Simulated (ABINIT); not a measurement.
# BeSe (F-43m): G0W0 in ABINIT against the bands in the screening, part 2 of 2

Wanted: the cheapest bands in the screening that holds the gap of BeSe (F-43m).

ABINIT 10.8.3; PBE and many-body steps on it, plane waves. Known limits of the many-body steps: not at the basis limit; exchange with frozen shells missing; no spin-orbit coupling; coarse k mesh.

So far. Step 3 (18 bands): The gap on the mesh goes from 2.54 eV to 4.37 eV, a correction of +1.84 eV. Step 5 (28 bands): Against the run before, the gap moves by −0.158 eV.

The database entry behind the starting cell differs from later determinations by our own check (about 1.3 % short), so it need not match the best structure at ambient conditions.

**6. Screening, 4×4×4 mesh, 53 bands, screening to 106.1 eV**

This step: RPA screening on PBE, plane waves, norm-conserving pseudopotentials.

Input file run.abi:

```
acell 3*1.0 Angstrom
rprim 
  -0.000000000000 2.535000000000 2.535000000000
  2.535000000000 0.000000000000 2.535000000000
  2.535000000000 2.535000000000 -0.000000000000
ntypat 2
znucl 4 34
natom 2
typat 1 2
xred 
  0.000000000000 0.000000000000 0.000000000000
  0.250000000000 0.250000000000 0.250000000000
pp_dirpath "pseudos"
pseudos "Be.upf, Se.upf"
ecut 39
ngkpt 4 4 4
nshiftk 1
shiftk 0 0 0
kptopt 1
chksymbreak 0
istwfk *1
occopt 1
irdwfk 1
optdriver 3
nband 53
ecuteps 3.9
inclvkb 2
awtr 1
symchi 1
indata_prefix "in"
outdata_prefix "out"
tmpdata_prefix "tmp"
```

On the command line:

```bash
$ OMP_NUM_THREADS=1 mpirun -n 4 abinit run.abi > log
```

The program printed:

```text
.Version 10.8.3 of ABINIT. v10.8.2 released Aug 2026.

 Symmetries : space group F-4 3 m (#216); Bravais cF (face-center cubic)
[... echo of the input left out ...]
== DATASET  1 ==================================================================
-   mpi_nproc: 4, omp_nthreads: 1 (-1 if OMP is not activated)

--- !DatasetInfo
iteration_state: {dtset: 1, }
dimensions: {natom: 2, nkpt: 8, mband: 53, nsppol: 1, nspinor: 1, nspden: 1, mpw: 2637, }
cutoff_energies: {ecut:  39.0, pawecutdg:  -1.0, }
[...]
--------------------------------------------------------------------------------
[... chi0 elements left out ...]
 For q-point:  0.000010 0.000020 0.000030
  dielectric constant =   6.9361
  dielectric constant without local fields =   7.9099

  Average fulfillment of the sum rule on Im[epsilon] for q-point    1 :     49.43  [%]
[... wings left out ...]
  q-point number  2        q = ( 0.250000, 0.000000, 0.000000) [r.l.u.]
--------------------------------------------------------------------------------
[... chi0 elements left out ...]
  Average fulfillment of the sum rule on Im[epsilon] for q-point    2 :     60.09  [%]

 [... 6 further q-points ...]
```

The job ended after 12 s (4 MPI ranks of Arm Neoverse N1, shared host; peak memory 0.47 GiB; 46 s of CPU time).

Numbers from this step:

```
ε∞ with local fields, on this mesh, along the program's q direction : 6.936
the same without local fields                                       : 7.910
plasma frequency                                                    : 29.09 eV
plane waves in the screening matrix                                 : 65
```

**7. 53 bands**

This step: G0W0 on PBE, plane waves, norm-conserving pseudopotentials.

Changes to run.abi since step 6:

```diff
@@ -23,8 +23,17 @@
 irdwfk 1
-optdriver 3
-nband 53
+optdriver 4
+nband 28
+gwcalctyp 0
+ecutsigx 39
+symsigma 1
+nkptgw 2
+kptgw 
+  0.0000000000 0.0000000000 0.0000000000
+  0.5000000000 0.5000000000 0.0000000000
+bdgw 
+  8 14
+  9 12
 ecuteps 3.9
-inclvkb 2
-awtr 1
-symchi 1
+irdscr 1
+ppmodel 1
 indata_prefix "in"
```

The program printed:

```text
.Version 10.8.3 of ABINIT. v10.8.2 released Aug 2026.

 Symmetries : space group F-4 3 m (#216); Bravais cF (face-center cubic)
[... echo of the input left out ...]
== DATASET  1 ==================================================================
-   mpi_nproc: 4, omp_nthreads: 1 (-1 if OMP is not activated)

--- !DatasetInfo
iteration_state: {dtset: 1, }
dimensions: {natom: 2, nkpt: 8, mband: 28, nsppol: 1, nspinor: 1, nspden: 1, mpw: 2637, }
cutoff_energies: {ecut:  39.0, pawecutdg:  -1.0, }
[...]
Band     E0 <VxcDFT>   SigX SigC(E0)      Z dSigC/dE  Sig(E)    E-E0       E
[...]
11   6.631  -9.438  -5.262  -3.449   0.832  -0.203  -8.833   0.605   7.237
       12   8.295 -10.266  -5.601  -3.559   0.827  -0.209  -9.351   0.915   9.210

== END DATASET(S) ==============================================================
================================================================================

 -outvars: echo values of variables after computation  --------
           etotal      0.0000000000E+00
            nband          28
             nkpt           8
          spgroup         216
 [... the other variables as echoed above ...]

 Calculation completed.
```

The job ended after 3.9 s (4 MPI ranks; peak memory 0.51 GiB).

This step gave:

- G0W0 gap on the points computed: 4.151 eV
- starting gap on the mesh: 2.536 eV
- k of the valence top: 0, 0, 0
- k of the conduction bottom: 0.5, 0.5, 0
- least direct G0W0 gap on the computed points: 6.388 eV

Against the run before, the gap moves by −0.064 eV.

**8. The runs together**

Times are wall times on 4 MPI ranks of Arm Neoverse N1, shared host, good to a factor of about two. A run's time includes the screening step that it read.

```tsv
run	mesh	bands	screening cutoff (eV)	DFT gap (eV)	gap on the mesh (eV)	direct (eV)	ε∞ used	time
18 bands	4×4×4	28	106.1	2.536	4.373	6.583	6.87	8.3 s
28 bands	4×4×4	28	106.1	2.536	4.215	6.429	6.91	11 s
53 bands	4×4×4	28	106.1	2.536	4.151	6.388	6.94	15 s
```

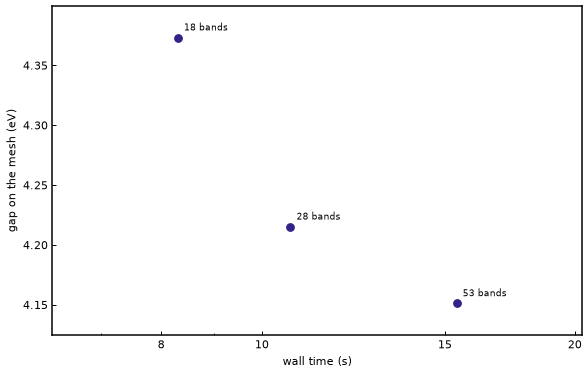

Result against wall time.

**9. What came out**

```json
{
  "18 bands": "4.373 eV",
  "28 bands": "4.215 eV",
  "53 bands": "4.151 eV",
  "known limits": "not at the basis limit; exchange with frozen shells missing; no spin-orbit coupling; coarse k mesh"
}
```

The setting moved: bands in the screening. From 18 bands to 53 bands the gap moves by −0.22 eV. The last step still moves it by −0.064 eV. Bands and screening cutoff are coupled, so a series along one setting does not show full convergence. Bands and cutoff are finite, so the gap is not at the basis limit. The miss can reach some tenths of an eV and take either sign; the mesh is an error of its own. In the G0W0 runs levels were corrected at 2 k points alone, so a gap called «on the mesh» is the least over those, and an edge elsewhere would be missed. The 4×4×4 mesh is coarse for this cell, which bears on the long-range parts of exchange and screening. The norm-conserving file of at least one element keeps a d shell over frozen s and p shells of the same row. Exchange with those shells is missing from the self-energy, an error of 0.3 to 0.9 eV in cases checked, whose sign depends on which edge lies on those atoms. The many-body steps are scalar-relativistic: spin-orbit coupling is not in them.

[Paths, hosts, dates, memory and timing lines, banners, echoed tables and standing remarks are left out of the program output.]

[Logs are printed without paths, hosts, clocks, repeated set-up lines and the standing remarks that a program may print on its own settings, such as how far it seeks lower states.]

[Runs of the session that timed out or met a known fault of the program may be left out.]

[Hosts, paths, dates, database ids (printed as entryN), source tags and the programs' standing remarks are cut or masked in the printed files.]

[G0W0 gaps are taken among the corrected bands and points alone; a level outside them can change the order at an edge.]

[Where the unnamed code stands beside ABINIT at settings called matched, ABINIT's density can come from a denser mesh and the files from another edition; pairs whose starting gaps differed by over 0.03 eV were left out, so agreement reads better than it is.]
